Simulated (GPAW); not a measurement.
# Band structure of Bi₂Te₂Se

Bi₂Te₂Se in the trigonal space group R3̄m, with a = 4.322 Å and c = 31.757 Å. These bands were computed with LDA in GPAW (a plane-wave cutoff of 450 eV). Dots are the computed points. Zero is the top of the valence band.

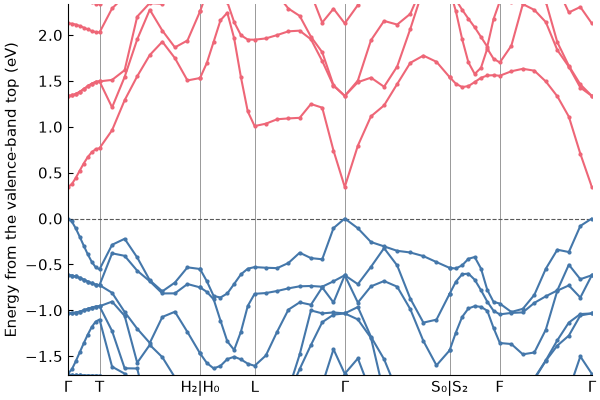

## Exercises

1. Where on the path does the valence band peak?
2. Where is the bottom of the conduction band?
3. Is the gap on this path direct, and how large is it?

## Answers

1. At Γ.
2. At Γ.
3. Direct, 0.34 eV.

No spin–orbit coupling is included, which for Bi and Te changes the bands noticeably.

Measured cost of this study's runs, whether or not they are used above (GPAW, LDA, Bi2Te2Se, 5 atoms, cutoff 450 eV), all on 4 MPI ranks of Arm Neoverse V1, shared host:

| run | k-mesh | wall time |
| --- | --- | --- |
| SCF | 6×6×6 | 1.8 min |
| bands | – | 2 min |

Each time is that of one step. Some steps read the files of earlier runs, which need not all be listed here.
